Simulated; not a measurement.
# BGeNH (doublet): one geometry, many settings

Aim: run BGeNH (doublet) at one geometry under a spread of methods and options, and see what each costs and gives.

The runs use an electronic-structure code, Gaussian basis; the settings change from run to run.

22 further runs of the same task are left out: 6 that didn't finish, 16 set aside as unsound or not needed.

## (1) The geometry

The geometry is a PBE0/def2-TZVP stationary point (not a proven minimum). No spin-orbit coupling is included. The filled d shell of Ge may be among the frozen orbitals whatever the setting's name suggests; the logs give the count.

4 atoms, charge 0, spin multiplicity 2.

Atoms are counted from 1 here; the program's logs count them from 0.

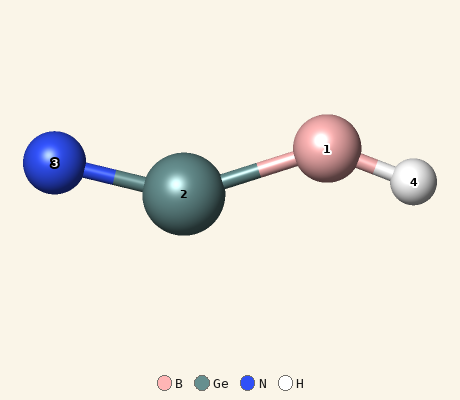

The geometry (boron pink, germanium teal, nitrogen blue, hydrogen white); atoms are numbered from 1 in the order of the file.

Geometry (Å):

```xyz
4

B     0.0000   -0.4150    1.8534
Ge    0.0000    0.1234    0.0002
N     0.0000   -0.3229   -1.6435
H     0.0000    0.0423    2.9467
```

## (2) CCSDT on UHF/STO-3G

File in.yaml:

```yaml
crystal:
  periodic: [false, false, false]
  atoms:
    - {symbol: B, position_ang: [0.000000, -0.414955, 1.853398]}
    - {symbol: Ge, position_ang: [0.000000, 0.123435, 0.000170]}
    - {symbol: N, position_ang: [0.000000, -0.322903, -1.643461]}
    - {symbol: H, position_ang: [0.000000, 0.042257, 2.946652]}
basis:
  gaussian: {orbitals: STO-3G, fitting: {mean_field: def2-universal-jkfit}}
magnetization: {spin_polarized: true, initial_magnetization: 1}
hamiltonian: {pseudopotentials: {relativity: none}}
correlation: {method: ccsdt, electrons: outside_noble_gas}
scf: {lower_state_search: light}
```

Command:

```sh
> dft run in.yaml --threads 1 --pin off --events-out ev --progress --plain --max-ram 2393MiB
```

What it wrote (excerpt; [...] marks lines left out):

```text
Functional definition: HF
  name "HF"
  cite "Fock, Z. Phys. 61, 126 (1930) doi:10.1007/BF01340294"
  parent pbe
[...]
436 factors; integrals over basis functions are off by at most 1.6e-2 eV
[...]
mean field -57968.50138807 eV, -2130.3031335500 hartree, gradient 2.7e-6 eV, S^2 2.121613; 23 other end points of the search recorded, 0 dependent functions left out
determinant -57968.50138807 eV, -2130.3031335500 hartree, with singles and doubles -57971.86666237 eV, -2130.4268050997 hartree
determinant -57967.74511607 eV, -2130.2753410669 hartree, with singles and doubles -57971.48600590 eV, -2130.4128162321 hartree
determinant -57967.64714753 eV, -2130.2717407892 hartree, with singles and doubles -57971.00919902 eV, -2130.3952939027 hartree
determinant -57967.19575188 eV, -2130.2551523051 hartree, with singles and doubles -57971.98171578 eV, -2130.4310332343 hartree
determinant -57967.06064070 eV, -2130.2501870609 hartree, with singles and doubles -57971.13773436 eV, -2130.4000174891 hartree
determinant -57966.50543457 eV, -2130.2297836120 hartree, with singles and doubles -57970.81006831 eV, -2130.3879759840 hartree
determinant -57966.17928480 eV, -2130.2177978290 hartree, with singles and doubles -57969.55124499 eV, -2130.3417150802 hartree
determinant -57966.02678157 eV, -2130.2121934387 hartree, with singles and doubles -57971.61366700 eV, -2130.4175076910 hartree
[...]
determinant -57966.17928480 eV, -2130.2177978290 hartree, with singles and doubles -57969.83425928 eV, -2130.3521156636 hartree
determinant -57966.02678157 eV, -2130.2121934387 hartree, with singles and doubles -57972.06862330 eV, -2130.4342270269 hartree
determinant -57965.94789240 eV, -2130.2092943149 hartree, with singles and doubles -57972.01993209 eV, -2130.4324376579 hartree
determinant -57965.60923929 eV, -2130.1968490428 hartree, with singles and doubles -57969.75800742 eV, -2130.3493134594 hartree
determinant -57965.04820452 eV, -2130.1762313951 hartree, with singles and doubles -57970.96300283 eV, -2130.3935962239 hartree
determinant -57966.88261917 eV, -2130.2436448903 hartree, with singles and doubles -57971.52365202 eV, -2130.4141997016 hartree
determinant -57966.85837681 eV, -2130.2427539998 hartree, with singles and doubles -57971.96620528 eV, -2130.4304632339 hartree
determinant -57965.57923133 eV, -2130.1957462704 hartree, with singles and doubles -57971.74216874 eV, -2130.4222300431 hartree
16 core orbitals not correlated, not the lowest: weight in the atoms' cores, before any rotation towards them, 0.644 or more for the frozen orbitals, at most 0.558 for the correlated occupied ones
reference -57968.50138807 eV, -2130.3031335500 hartree; 7, 6 occupied and 6, 7 virtual orbitals, 436 factors
second order -1.73502291 eV of doubles, -0.00000000 eV of singles
cycle   1  -2.16814844 eV  change   -4.3e-1 eV  update   1.0e-1
[...]
cycle  42  -3.73417045 eV  change   -4.5e-7 eV  update   1.8e-7
WARN: the results are in doubt because among natural orbitals full CI differs from the method by -0.090 eV
Total energy: -57972.23555852 eV, -2130.4403617830 hartree
In doubt: among natural orbitals full CI differs from the method by -0.090 eV
```

Run time: 7.5 s. Hardware: 1 thread of Arm Neoverse V2, shared host.

From the report: ⟨S²⟩ of the determinant 2.122 (pure doublet: 0.75); correlation -3.7342 eV; T1 0.104; largest double amplitude 0.24. The determinant is far from a pure spin state, so its energy mixes those of several spin states (harmless only where they are near-degenerate, as at dissociation). Mind the lines of doubt at the end of the log.

## (3) MP2 on UHF/cc-pVDZ

File in.yaml:

```yaml
crystal:
  periodic: [false, false, false]
  atoms:
    - {symbol: B, position_ang: [0.000000, -0.414955, 1.853398]}
    - {symbol: Ge, position_ang: [0.000000, 0.123435, 0.000170]}
    - {symbol: N, position_ang: [0.000000, -0.322903, -1.643461]}
    - {symbol: H, position_ang: [0.000000, 0.042257, 2.946652]}
basis:
  gaussian: {orbitals: cc-pVDZ}
magnetization: {spin_polarized: true, initial_magnetization: 1}
correlation: {method: mp2, electrons: outside_noble_gas}
accuracy: high
```

The command is unchanged.

What it wrote (excerpt; [...] marks lines left out):

```text
Functional definition: HF
  name "HF"
  cite "Fock, Z. Phys. 61, 126 (1930) doi:10.1007/BF01340294"
  parent pbe
[...]
1244 factors; integrals over basis functions are off by at most 4.4e-9 eV
[...]
mean field -58637.52423948 eV, -2154.8892698595 hartree, gradient 3.9e-8 eV, S^2 2.038374; 17 other end points of the search recorded, 0 dependent functions left out
16 core orbitals not correlated: weight in the atoms' cores, before any rotation towards them, 0.992 or more for the frozen orbitals, at most 0.007 for the correlated occupied ones
reference -58637.52423948 eV, -2154.8892698595 hartree; 7, 6 occupied and 37, 38 virtual orbitals, 1244 factors
second order -6.27932083 eV of doubles, -0.00000000 eV of singles
Total energy: -58643.80356032 eV, -2155.1200306439 hartree
```

Wall time 10 s (1 thread of Arm Neoverse V2, shared host).

From the report: ⟨S²⟩ of the determinant 2.038 (pure doublet: 0.75). The determinant is far from a pure spin state, so its energy mixes those of several spin states (harmless only where they are near-degenerate, as at dissociation).

## (4) NEVPT2(3,5)/STO-3G

in.yaml, as its differences from that of step 3:

```diff
@@ -8,5 +8,5 @@
 basis:
-  gaussian: {orbitals: cc-pVDZ}
-magnetization: {spin_polarized: true, initial_magnetization: 1}
-correlation: {method: mp2, electrons: outside_noble_gas}
-accuracy: high
+  gaussian: {orbitals: STO-3G}
+magnetization: {spin_polarized: false, initial_magnetization: 1}
+correlation: {method: sc_nevpt2, electrons: outside_noble_gas, active_space: {window: {electrons: 3, orbitals: 5}}}
+scf: {lower_state_search: full}
```

The command is unchanged.

What it wrote (excerpt; [...] marks lines left out):

```text
Functional definition: HF
  name "HF"
  cite "Fock, Z. Phys. 61, 126 (1930) doi:10.1007/BF01340294"
  parent pbe
[...]
320 factors; integrals over basis functions are off by at most 4.1e-5 eV
[...]
mean field -57965.64730870 eV, -2130.1982480679 hartree, gradient 1.2e-6 eV, S^2 0.750000; 21 other end points of the search recorded, 0 dependent functions left out
reference -57965.64730870 eV, -2130.1982480679 hartree; 23, 22 occupied and 6, 7 virtual orbitals, 320 factors
state -57967.55292540 eV, -2130.2682781898 hartree
state -57967.55292540 eV, -2130.2682781898 hartree; corrected -57970.34941511 eV, -2130.3710472910 hartree
state -57967.47259313 eV, -2130.2653260334 hartree
state -57967.47259313 eV, -2130.2653260334 hartree; corrected -57971.01199995 eV, -2130.3953968349 hartree
state -57967.47259313 eV, -2130.2653260334 hartree; corrected -57971.01199995 eV, -2130.3953968349 hartree
state -57967.45719048 eV, -2130.2647599964 hartree
state -57967.45719048 eV, -2130.2647599964 hartree; corrected -57971.06974971 eV, -2130.3975190994 hartree
state -57967.45719048 eV, -2130.2647599964 hartree; corrected -57971.06974971 eV, -2130.3975190994 hartree
the orbitals are reached from a further start. From the first start the search ends at -57967.55268510 eV, -2130.2682693591 hartree
WARN: the results are in doubt because another end's mean lies 0.096 eV lower, and its corrected mean 0.720 eV higher
Total energy: -57971.06974971 eV, -2130.3975190994 hartree
In doubt: another end's mean lies 0.096 eV lower, and its corrected mean 0.720 eV higher
```

Run time: 5.5 s. Hardware: 1 thread of Arm Neoverse V2, shared host.

From the report: 26 determinants; active occupations 1.75, 0.97, 0.23, 0.03, 0.02. The program marks this result as in doubt; its last lines say why.

## (5) HF/cc-pVDZ

File in.yaml:

```yaml
crystal:
  periodic: [false, false, false]
  atoms:
    - {symbol: B, position_ang: [0.000000, -0.414955, 1.853398]}
    - {symbol: Ge, position_ang: [0.000000, 0.123435, 0.000170]}
    - {symbol: N, position_ang: [0.000000, -0.322903, -1.643461]}
    - {symbol: H, position_ang: [0.000000, 0.042257, 2.946652]}
basis:
  gaussian: {orbitals: cc-pVDZ}
magnetization: {spin_polarized: true, initial_magnetization: 1}
hamiltonian: {xc: hf}
scf: {lower_state_search: light}
output: {forces: true, orbitals: {seedname: orbitals}}
```

The command is unchanged.

What it wrote (excerpt; [...] marks lines left out):

```text
Functional definition: HF
  name "HF"
  cite "Fock, Z. Phys. 61, 126 (1930) doi:10.1007/BF01340294"
  parent pbe
[...]
641 factors; integrals over basis functions are off by at most 1.3e-3 eV
[...]
mean field -58637.52403674 eV, -2154.8892624090 hartree, gradient 1.4e-5 eV, S^2 2.038372; 12 other end points of the search recorded, 0 dependent functions left out
[...]
reference -58637.52403674 eV, -2154.8892624090 hartree; 23, 22 occupied and 37, 38 virtual orbitals, 641 factors
Total energy: -58637.52403674 eV, -2154.8892624090 hartree
Atom 0 at     0.000000    -0.414955     1.853398 Å, force    -0.000000    -0.670705     0.353728 eV/Å
Atom 1 at     0.000000     0.123435     0.000170 Å, force     0.000000     1.493177     2.220932 eV/Å
Atom 2 at     0.000000    -0.322903    -1.643461 Å, force    -0.000000    -1.001914    -2.502920 eV/Å
Atom 3 at     0.000000     0.042257     2.946652 Å, force     0.000000     0.179442    -0.071739 eV/Å
Dipole moment:    -0.000000     0.064537     0.510628 e Å
```

Wall time 8.5 s (1 thread of Arm Neoverse V2, shared host).

From the report: ⟨S²⟩ of the determinant 2.038 (pure doublet: 0.75). The determinant is far from a pure spin state, so its energy mixes those of several spin states (harmless only where they are near-degenerate, as at dissociation).

(Part 1 of 2 ends here.)
